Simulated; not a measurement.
# GaH3+ (doublet): from Hartree-Fock to the top rungs at distance Ga1–H3 = 3.335 Å, cc-pVDZ

Aim: climb from Hartree-Fock through coupled cluster and multireference methods for GaH3+ (doublet) at one geometry and basis, and see what each rung misses.

The runs use an electronic-structure code, Gaussian basis; cc-pVDZ, core rule «outside noble gas», up to 14 orbitals frozen.

Plan: UHF; CCSD(T) on ROHF; CCSD(T) on UHF; BCCD(T) on ROHF; CISD as a restricted active space (open shells left free, so some higher excitations enter); CCSDT(Q) on ROHF; CCSDT(Q) on UHF; CASSCF and MRCISD+Q, 3 electrons in 3 orbitals; CASSCF and NEVPT2, 3 electrons in 3 orbitals; Full CI.

37 further runs of the same task are left out: 23 for a known fault of the program, 12 that didn't finish, 2 set aside as unsound or not needed. Runs told in other sessions of the task aren't counted.

**1. The geometry**

The geometry derives from a PBE0/def2-TZVP stationary point (not a proven minimum). One bond is set to the value named and the two fragments are kept rigid. No spin-orbit coupling is included. The filled d shell of Ga may be among the frozen orbitals whatever the setting's name suggests.

4 atoms, charge 1, spin multiplicity 2.

Atoms are counted from 1 here; the program's logs count them from 0.

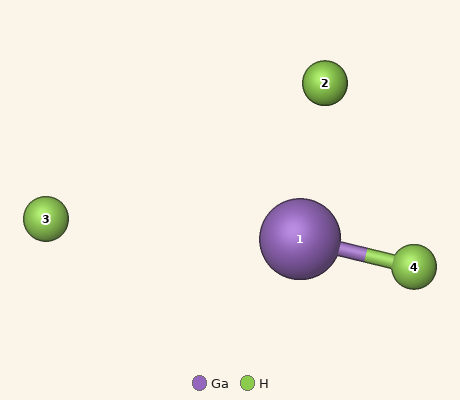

The geometry (gallium purple, hydrogen green); atoms are numbered from 1 in the order of the file.

In the tables R marks a restricted open-shell determinant and U an unrestricted one; 'pair' is the active space of 3 electrons in 3 orbitals; energies count from the table's Hartree-Fock row.

**2. UHF**

in.yaml

```yaml
crystal:
  periodic: [false, false, false]
  atoms:
    - {symbol: Ga, position_ang: [0.000000, 0.023342, 0.024901]}
    - {symbol: H, position_ang: [0.000000, -2.049249, 0.024901]}
    - {symbol: H, position_ang: [0.000000, 0.289144, -3.299490]}
    - {symbol: H, position_ang: [0.000000, 0.145447, 1.552071]}
basis:
  gaussian: {orbitals: cc-pVDZ}
total_charge: 1
magnetization: {spin_polarized: true, initial_magnetization: 1}
hamiltonian: {xc: hf}
output: {orbitals: {seedname: orbitals}}
```

The run is started by

```sh
$ dft run in.yaml --threads 1 --pin off --events-out ev --progress --plain --max-ram 2393MiB
```

What it wrote:

```text
Functional definition: HF
  name "HF"
  cite "Fock, Z. Phys. 61, 126 (1930) doi:10.1007/BF01340294"
  parent pbe
  exchange = exact_x
  correlation = 0
450 factors; integrals over basis functions are off by at most 1.4e-3 eV
mean field evaluation 1: about -52364.6893 eV, gradient 8.8e0 eV
mean field evaluation 2: about -52364.6957 eV, gradient 8.8e0 eV
mean field evaluation 4: about -52367.3124 eV, gradient 2.2e0 eV
mean field evaluation 8: about -52367.4192 eV, gradient 4.0e-1 eV
mean field evaluation 16: about -52368.3328 eV, gradient 1.2e-5 eV
mean field evaluation 32: about -52368.2418 eV, gradient 5.3e-3 eV
mean field evaluation 64: about -52368.0256 eV, gradient 2.4e-1 eV
mean field evaluation 96: about -52367.5851 eV, gradient 1.4e0 eV
mean field -52368.33276828 eV, -1924.5007327035 hartree, gradient 1.2e-5 eV, S^2 1.567306; 6 other end points of the search recorded, 0 dependent functions left out
reference -52368.33276828 eV, -1924.5007327035 hartree; 17, 16 occupied and 25, 26 virtual orbitals, 450 factors
Total energy: -52368.33276828 eV, -1924.5007327035 hartree
```

Wall time 1.3 s (1 thread of Arm Neoverse V1, shared host).

From the report: ⟨S²⟩ of the determinant 1.567 (pure doublet: 0.75). The determinant of HF (⟨S²⟩ 1.57) is far from a pure spin state, so its energy mixes those of several spin states; that is harmless only where they are near-degenerate.

**3. CCSD(T) on ROHF**

in.yaml: that of step 2 with these lines changed.

```diff
@@ -10,4 +10,3 @@
 total_charge: 1
-magnetization: {spin_polarized: true, initial_magnetization: 1}
-hamiltonian: {xc: hf}
-output: {orbitals: {seedname: orbitals}}
+magnetization: {spin_polarized: false, initial_magnetization: 1}
+correlation: {method: ccsd_t, electrons: outside_noble_gas}
```

The command is unchanged.

What it wrote:

```text
Functional definition: HF
  name "HF"
  cite "Fock, Z. Phys. 61, 126 (1930) doi:10.1007/BF01340294"
  parent pbe
  exchange = exact_x
  correlation = 0
450 factors; integrals over basis functions are off by at most 1.4e-3 eV
mean field evaluation 1: about -52364.4121 eV, gradient 1.0e1 eV
mean field evaluation 2: about -52364.4186 eV, gradient 1.0e1 eV
mean field evaluation 4: about -52366.7918 eV, gradient 3.8e0 eV
mean field evaluation 8: about -52367.4195 eV, gradient 3.4e-1 eV
mean field evaluation 16: about -52367.4217 eV, gradient 1.8e-6 eV
mean field evaluation 32: about -52365.5150 eV, gradient 1.8e0 eV
mean field evaluation 64: about -52354.6962 eV, gradient 2.8e-1 eV
mean field -52367.42171962 eV, -1924.4672522829 hartree, gradient 1.8e-6 eV, S^2 0.750000; 3 other end points of the search recorded, 0 dependent functions left out
mean field evaluation 96: about -52366.8066 eV, gradient 3.9e0 eV
mean field evaluation 128: about -52367.2919 eV, gradient 8.1e0 eV
mean field evaluation 160: about -52367.4213 eV, gradient 1.0e-2 eV
mean field evaluation 192: about -52368.2375 eV, gradient 4.5e-1 eV
mean field evaluation 224: about -52366.4774 eV, gradient 6.8e0 eV
determinant -52367.42171962 eV, -1924.4672522829 hartree, with singles and doubles -52369.92736974 eV, -1924.5593332261 hartree
determinant -52365.55973830 eV, -1924.3988257311 hartree, with singles and doubles -52369.13211655 eV, -1924.5301082104 hartree
determinant -52365.48575649 eV, -1924.3961069498 hartree, with singles and doubles -52369.41960856 eV, -1924.5406733469 hartree
determinant -52367.42171962 eV, -1924.4672522829 hartree, with singles and doubles -52369.89395825 eV, -1924.5581053768 hartree
determinant -52365.55973830 eV, -1924.3988257311 hartree, with singles and doubles -52369.08750337 eV, -1924.5284687064 hartree
determinant -52365.48575649 eV, -1924.3961069498 hartree, with singles and doubles -52369.35248419 eV, -1924.5382065720 hartree
determinant -52367.42171962 eV, -1924.4672522829 hartree, with singles and doubles -52369.89591245 eV, -1924.5581771921 hartree
determinant -52365.48575649 eV, -1924.3961069498 hartree, with singles and doubles -52369.86778364 eV, -1924.5571434776 hartree
determinant -52366.48243085 eV, -1924.4327340570 hartree, with singles and doubles -52369.89616146 eV, -1924.5581863431 hartree
determinant -52366.48243085 eV, -1924.4327340570 hartree, with singles and doubles -52369.89574894 eV, -1924.5581711831 hartree
unrestricted determinant -52368.33276828 eV, -1924.5007327035 hartree, S^2 1.5673
14 core orbitals not correlated: weight in the atoms' cores, before any rotation towards them, 0.999 or more for the frozen orbitals, at most 0.000 for the correlated occupied ones
reference -52367.42171962 eV, -1924.4672522829 hartree; 3, 2 occupied and 25, 26 virtual orbitals, 450 factors
second order -1.64070400 eV of doubles, -0.00047490 eV of singles
cycle   1  -2.47419333 eV  change   -5.0e-7 eV  update   1.7e-6
perturbative correction -0.05926954 eV, -0.0021781156 hartree
Total energy: -52369.95518250 eV, -1924.5603553262 hartree
```

Wall time 3.9 s (1 thread of Arm Neoverse V1, shared host).

From the report: correlation -2.5335 eV; T1 0.048; largest double amplitude 0.23.

**4. CCSD(T) on UHF**

in.yaml: that of step 3 with these lines changed.

```diff
@@ -10,3 +10,3 @@
 total_charge: 1
-magnetization: {spin_polarized: false, initial_magnetization: 1}
+magnetization: {spin_polarized: true, initial_magnetization: 1}
 correlation: {method: ccsd_t, electrons: outside_noble_gas}
```

The command is unchanged.

What it wrote:

```text
Functional definition: HF
  name "HF"
  cite "Fock, Z. Phys. 61, 126 (1930) doi:10.1007/BF01340294"
  parent pbe
  exchange = exact_x
  correlation = 0
450 factors; integrals over basis functions are off by at most 1.4e-3 eV
mean field evaluation 1: about -52364.6893 eV, gradient 8.8e0 eV
mean field evaluation 2: about -52364.6957 eV, gradient 8.8e0 eV
mean field evaluation 4: about -52367.3124 eV, gradient 2.2e0 eV
mean field evaluation 8: about -52367.4192 eV, gradient 4.0e-1 eV
mean field evaluation 16: about -52368.3328 eV, gradient 4.1e-6 eV
mean field evaluation 32: about -52368.2418 eV, gradient 5.3e-3 eV
mean field evaluation 64: about -52367.6424 eV, gradient 1.5e0 eV
mean field evaluation 96: about -52368.2418 eV, gradient 1.3e-6 eV
mean field evaluation 128: about -52368.0212 eV, gradient 5.6e-1 eV
mean field evaluation 160: about -52366.2799 eV, gradient 3.3e-3 eV
mean field evaluation 192: about -52367.3627 eV, gradient 6.0e0 eV
mean field evaluation 224: about -52366.2799 eV, gradient 4.5e-4 eV
mean field evaluation 256: about -52364.5710 eV, gradient 3.5e0 eV
mean field evaluation 288: about -52364.1827 eV, gradient 2.4e-1 eV
mean field evaluation 320: about -52365.2772 eV, gradient 7.2e0 eV
mean field evaluation 352: about -52367.9409 eV, gradient 2.0e0 eV
mean field -52368.33276828 eV, -1924.5007327035 hartree, gradient 4.1e-6 eV, S^2 1.567306; 15 other end points of the search recorded, 0 dependent functions left out
determinant -52368.33276828 eV, -1924.5007327035 hartree, with singles and doubles -52369.75663963 eV, -1924.5530590103 hartree
determinant -52368.24180563 eV, -1924.4973898878 hartree, with singles and doubles -52369.68644316 eV, -1924.5504793378 hartree
determinant -52368.02637359 eV, -1924.4894729062 hartree, with singles and doubles -52369.23494124 eV, -1924.5338869480 hartree
determinant -52366.27986685 eV, -1924.4252899675 hartree, with singles and doubles -52368.38299666 eV, -1924.5025785622 hartree
determinant -52368.33276828 eV, -1924.5007327035 hartree, with singles and doubles -52369.85035400 eV, -1924.5565029501 hartree
determinant -52368.24180563 eV, -1924.4973898878 hartree, with singles and doubles -52369.81377222 eV, -1924.5551585944 hartree
determinant -52368.02637359 eV, -1924.4894729062 hartree, with singles and doubles -52369.28250836 eV, -1924.5356350077 hartree
determinant -52367.42134040 eV, -1924.4672383466 hartree, with singles and doubles -52369.92445153 eV, -1924.5592259840 hartree
determinant -52365.60600807 eV, -1924.4005261141 hartree, with singles and doubles -52369.04642654 eV, -1924.5269591609 hartree
14 core orbitals not correlated: weight in the atoms' cores, before any rotation towards them, 0.998 or more for the frozen orbitals, at most 0.001 for the correlated occupied ones
reference -52368.33276828 eV, -1924.5007327035 hartree; 3, 2 occupied and 25, 26 virtual orbitals, 450 factors
second order -0.90042750 eV of doubles, -0.00000000 eV of singles
cycle   1  -1.51758735 eV  change   -1.6e-6 eV  update   4.4e-6
perturbative correction -0.05088391 eV, -0.0018699492 hartree
Total energy: -52369.90123954 eV, -1924.5583729592 hartree
```

Wall time 4.7 s (1 thread of Arm Neoverse V1, shared host).

From the report: ⟨S²⟩ of the determinant 1.567 (pure doublet: 0.75); correlation -1.5685 eV; T1 0.106; largest double amplitude 0.14. The determinant of CCSD(T) (⟨S²⟩ 1.57) is far from a pure spin state, so its energy mixes those of several spin states; high orders of coupled cluster remove much of that, low ones don't.

**5. BCCD(T) on ROHF**

in.yaml: that of step 4 with these lines changed.

```diff
@@ -10,3 +10,3 @@
 total_charge: 1
-magnetization: {spin_polarized: true, initial_magnetization: 1}
-correlation: {method: ccsd_t, electrons: outside_noble_gas}
+magnetization: {spin_polarized: false, initial_magnetization: 1}
+correlation: {method: bccd_t, electrons: outside_noble_gas}
```

The command is unchanged.

What it wrote:

```text
Functional definition: HF
  name "HF"
  cite "Fock, Z. Phys. 61, 126 (1930) doi:10.1007/BF01340294"
  parent pbe
  exchange = exact_x
  correlation = 0
450 factors; integrals over basis functions are off by at most 1.4e-3 eV
mean field evaluation 1: about -52364.4121 eV, gradient 1.0e1 eV
mean field evaluation 2: about -52364.4186 eV, gradient 1.0e1 eV
mean field evaluation 4: about -52366.7918 eV, gradient 3.8e0 eV
mean field evaluation 8: about -52367.4195 eV, gradient 3.4e-1 eV
mean field evaluation 16: about -52367.4217 eV, gradient 1.8e-6 eV
mean field evaluation 32: about -52365.5150 eV, gradient 1.8e0 eV
mean field evaluation 64: about -52354.6962 eV, gradient 2.8e-1 eV
mean field -52367.42171962 eV, -1924.4672522829 hartree, gradient 1.8e-6 eV, S^2 0.750000; 3 other end points of the search recorded, 0 dependent functions left out
mean field evaluation 96: about -52366.8066 eV, gradient 3.9e0 eV
mean field evaluation 128: about -52367.2919 eV, gradient 8.1e0 eV
mean field evaluation 160: about -52367.4213 eV, gradient 1.0e-2 eV
mean field evaluation 192: about -52368.2375 eV, gradient 4.5e-1 eV
mean field evaluation 224: about -52366.4774 eV, gradient 6.8e0 eV
determinant -52367.42171962 eV, -1924.4672522829 hartree, with singles and doubles -52369.92736974 eV, -1924.5593332261 hartree
determinant -52365.55973830 eV, -1924.3988257311 hartree, with singles and doubles -52369.13211655 eV, -1924.5301082104 hartree
determinant -52365.48575649 eV, -1924.3961069498 hartree, with singles and doubles -52369.41960856 eV, -1924.5406733469 hartree
determinant -52367.42171962 eV, -1924.4672522829 hartree, with singles and doubles -52369.89395825 eV, -1924.5581053768 hartree
determinant -52365.55973830 eV, -1924.3988257311 hartree, with singles and doubles -52369.08750337 eV, -1924.5284687064 hartree
determinant -52365.48575649 eV, -1924.3961069498 hartree, with singles and doubles -52369.35248419 eV, -1924.5382065720 hartree
determinant -52367.42171962 eV, -1924.4672522829 hartree, with singles and doubles -52369.89591245 eV, -1924.5581771921 hartree
determinant -52365.48575649 eV, -1924.3961069498 hartree, with singles and doubles -52369.86778364 eV, -1924.5571434776 hartree
determinant -52366.48243085 eV, -1924.4327340570 hartree, with singles and doubles -52369.89616146 eV, -1924.5581863431 hartree
determinant -52366.48243085 eV, -1924.4327340570 hartree, with singles and doubles -52369.89574894 eV, -1924.5581711831 hartree
unrestricted determinant -52368.33276828 eV, -1924.5007327035 hartree, S^2 1.5673
14 core orbitals not correlated: weight in the atoms' cores, before any rotation towards them, 0.999 or more for the frozen orbitals, at most 0.000 for the correlated occupied ones
reference -52367.42171962 eV, -1924.4672522829 hartree; 3, 2 occupied and 25, 26 virtual orbitals, 450 factors
second order -1.64070400 eV of doubles, -0.00047490 eV of singles
cycle   1  -2.47880585 eV  change   -4.6e-3 eV  update   2.3e-2
cycle   2  -2.47830629 eV  change    5.0e-4 eV  update   7.3e-3
cycle   3  -2.47512543 eV  change    3.2e-3 eV  update   3.7e-3
cycle   4  -2.47332378 eV  change    1.8e-3 eV  update   2.7e-3
cycle   5  -2.47304465 eV  change    2.8e-4 eV  update   2.4e-3
cycle   6  -2.47384236 eV  change   -8.0e-4 eV  update   2.0e-3
cycle   7  -2.47431339 eV  change   -4.7e-4 eV  update   1.4e-3
cycle   8  -2.47273059 eV  change    1.6e-3 eV  update   9.4e-4
cycle   9  -2.47183726 eV  change    8.9e-4 eV  update   4.4e-4
cycle  10  -2.47139750 eV  change    4.4e-4 eV  update   1.7e-4
cycle  11  -2.47148269 eV  change   -8.5e-5 eV  update   8.3e-5
cycle  12  -2.47138723 eV  change    9.5e-5 eV  update   5.5e-5
cycle  13  -2.47149079 eV  change   -1.0e-4 eV  update   4.2e-5
cycle  14  -2.47145661 eV  change    3.4e-5 eV  update   3.4e-5
cycle  15  -2.47154270 eV  change   -8.6e-5 eV  update   2.9e-5
cycle  16  -2.47152303 eV  change    2.0e-5 eV  update   2.1e-5
cycle  17  -2.47151229 eV  change    1.1e-5 eV  update   1.1e-5
cycle  18  -2.47150887 eV  change    3.4e-6 eV  update   5.9e-6
cycle  19  -2.47150691 eV  change    2.0e-6 eV  update   2.9e-6
perturbative correction -0.05807677 eV, -0.0021342818 hartree
Total energy: -52369.95130331 eV, -1924.5602127685 hartree
```

Wall time 4.2 s (1 thread of Arm Neoverse V1, shared host).

From the report: correlation -2.5296 eV; largest double amplitude 0.22.

**6. CISD as a restricted active space (open shells left free, so some higher excitations enter)**

in.yaml: that of step 5 with these lines changed.

```diff
@@ -11,2 +11,2 @@
 magnetization: {spin_polarized: false, initial_magnetization: 1}
-correlation: {method: bccd_t, electrons: outside_noble_gas}
+correlation: {active_space: {ras: {orbitals: [2, 1, 25], electrons: 5, max_holes: 2, max_particles: 2}, fixed_orbitals: true}}
```

The command is unchanged.

What it wrote:

```text
Functional definition: HF
  name "HF"
  cite "Fock, Z. Phys. 61, 126 (1930) doi:10.1007/BF01340294"
  parent pbe
  exchange = exact_x
  correlation = 0
450 factors; integrals over basis functions are off by at most 1.4e-3 eV
mean field evaluation 1: about -52364.4121 eV, gradient 1.0e1 eV
mean field evaluation 2: about -52364.4186 eV, gradient 1.0e1 eV
mean field evaluation 4: about -52366.7918 eV, gradient 3.8e0 eV
mean field evaluation 8: about -52367.4195 eV, gradient 3.4e-1 eV
mean field evaluation 16: about -52367.4217 eV, gradient 1.8e-6 eV
mean field -52367.42171962 eV, -1924.4672522829 hartree, gradient 1.8e-6 eV, S^2 0.750000; 2 other end points of the search recorded, 0 dependent functions left out
reference -52367.42171962 eV, -1924.4672522829 hartree; 17, 16 occupied and 25, 26 virtual orbitals, 450 factors
state -52369.80075109 eV, -1924.5546800766 hartree
Total energy: -52369.80075109 eV, -1924.5546800766 hartree
```

Run time: 0.81 s. Hardware: 1 thread of Arm Neoverse V1, shared host.

From the report: 4,222 determinants.

**7. CCSDT(Q) on ROHF**

in.yaml: that of step 6 with these lines changed.

```diff
@@ -11,2 +11,2 @@
 magnetization: {spin_polarized: false, initial_magnetization: 1}
-correlation: {active_space: {ras: {orbitals: [2, 1, 25], electrons: 5, max_holes: 2, max_particles: 2}, fixed_orbitals: true}}
+correlation: {method: ccsdt_q, electrons: outside_noble_gas}
```

Launched as before.

What it wrote:

```text
Functional definition: HF
  name "HF"
  cite "Fock, Z. Phys. 61, 126 (1930) doi:10.1007/BF01340294"
  parent pbe
  exchange = exact_x
  correlation = 0
800 factors; integrals over basis functions are off by at most 2.0e-7 eV
mean field evaluation 1: about -52364.4103 eV, gradient 1.0e1 eV
mean field evaluation 2: about -52364.4188 eV, gradient 1.0e1 eV
mean field evaluation 4: about -52366.7926 eV, gradient 3.8e0 eV
mean field evaluation 8: about -52367.4200 eV, gradient 3.4e-1 eV
mean field evaluation 16: about -52367.4218 eV, gradient 2.1e-6 eV
mean field evaluation 32: about -52365.5145 eV, gradient 1.8e0 eV
mean field evaluation 64: about -52354.6964 eV, gradient 2.8e-1 eV
mean field -52367.42178135 eV, -1924.4672545511 hartree, gradient 2.1e-6 eV, S^2 0.750000; 3 other end points of the search recorded, 0 dependent functions left out
mean field evaluation 96: about -52364.6876 eV, gradient 8.8e0 eV
mean field evaluation 128: about -52366.9231 eV, gradient 8.6e0 eV
mean field evaluation 160: about -52367.4213 eV, gradient 2.9e-2 eV
mean field evaluation 192: about -52368.2402 eV, gradient 3.3e-1 eV
mean field evaluation 224: about -52368.3259 eV, gradient 4.7e-2 eV
determinant -52367.42178135 eV, -1924.4672545511 hartree, with singles and doubles -52369.92745814 eV, -1924.5593364748 hartree
determinant -52365.55979664 eV, -1924.3988278752 hartree, with singles and doubles -52369.13219571 eV, -1924.5301111196 hartree
determinant -52365.48581372 eV, -1924.3961090533 hartree, with singles and doubles -52369.41969369 eV, -1924.5406764754 hartree
determinant -52367.42178135 eV, -1924.4672545511 hartree, with singles and doubles -52369.89403925 eV, -1924.5581083535 hartree
determinant -52365.55979664 eV, -1924.3988278752 hartree, with singles and doubles -52369.08757102 eV, -1924.5284711924 hartree
determinant -52365.48581372 eV, -1924.3961090533 hartree, with singles and doubles -52369.35255582 eV, -1924.5382092043 hartree
determinant -52367.42178135 eV, -1924.4672545511 hartree, with singles and doubles -52369.89599203 eV, -1924.5581801167 hartree
determinant -52365.48581372 eV, -1924.3961090533 hartree, with singles and doubles -52369.86786415 eV, -1924.5571464361 hartree
determinant -52366.48248704 eV, -1924.4327361221 hartree, with singles and doubles -52369.89623920 eV, -1924.5581892000 hartree
determinant -52366.48248704 eV, -1924.4327361221 hartree, with singles and doubles -52369.89582694 eV, -1924.5581740495 hartree
unrestricted determinant -52368.33284114 eV, -1924.5007353811 hartree, S^2 1.5673
14 core orbitals not correlated: weight in the atoms' cores, before any rotation towards them, 0.999 or more for the frozen orbitals, at most 0.000 for the correlated occupied ones
reference -52367.42178135 eV, -1924.4672545511 hartree; 3, 2 occupied and 25, 26 virtual orbitals, 800 factors
second order -1.64075267 eV of doubles, -0.00047488 eV of singles
cycle   1  -2.06889565 eV  change   -4.3e-1 eV  update   8.5e-2
cycle   2  -2.46503569 eV  change   -4.0e-1 eV  update   5.3e-2
cycle   3  -2.50428957 eV  change   -3.9e-2 eV  update   2.4e-2
cycle   4  -2.53600242 eV  change   -3.2e-2 eV  update   1.5e-2
cycle   5  -2.55306700 eV  change   -1.7e-2 eV  update   7.8e-3
cycle   6  -2.54840263 eV  change    4.7e-3 eV  update   3.4e-3
cycle   7  -2.55091023 eV  change   -2.5e-3 eV  update   2.5e-3
cycle   8  -2.55212169 eV  change   -1.2e-3 eV  update   2.1e-3
cycle   9  -2.54972236 eV  change    2.4e-3 eV  update   1.7e-3
cycle  10  -2.55275564 eV  change   -3.0e-3 eV  update   1.4e-3
cycle  11  -2.55272410 eV  change    3.2e-5 eV  update   1.1e-3
cycle  12  -2.55330478 eV  change   -5.8e-4 eV  update   7.9e-4
cycle  13  -2.55306080 eV  change    2.4e-4 eV  update   6.6e-4
cycle  14  -2.55321278 eV  change   -1.5e-4 eV  update   5.7e-4
cycle  15  -2.55390340 eV  change   -6.9e-4 eV  update   4.4e-4
cycle  16  -2.55395093 eV  change   -4.8e-5 eV  update   2.3e-4
cycle  17  -2.55392593 eV  change    2.5e-5 eV  update   6.6e-5
cycle  18  -2.55390537 eV  change    2.1e-5 eV  update   3.1e-5
cycle  19  -2.55391574 eV  change   -1.0e-5 eV  update   1.8e-5
cycle  20  -2.55393614 eV  change   -2.0e-5 eV  update   1.2e-5
cycle  21  -2.55394045 eV  change   -4.3e-6 eV  update   8.8e-6
cycle  22  -2.55394008 eV  change    3.8e-7 eV  update   5.4e-6
cycle  23  -2.55393940 eV  change    6.8e-7 eV  update   3.0e-6
cycle  24  -2.55393901 eV  change    3.9e-7 eV  update   2.4e-6
cycle  25  -2.55393872 eV  change    2.9e-7 eV  update   1.4e-6
cycle  26  -2.55393813 eV  change    5.9e-7 eV  update   9.8e-7
cycle  27  -2.55393713 eV  change    1.0e-6 eV  update   7.9e-7
cycle  28  -2.55393635 eV  change    7.7e-7 eV  update   6.7e-7
cycle  29  -2.55393645 eV  change   -9.2e-8 eV  update   5.5e-7
perturbative correction -0.00042467 eV, -0.0000156062 hartree
Total energy: -52369.97614246 eV, -1924.5611255905 hartree
```

Wall time 10 s (1 thread of Arm Neoverse V1, shared host).

From the report: correlation -2.5544 eV; T1 0.050; largest double amplitude 0.25.

(Part 1 of 2 ends here.)
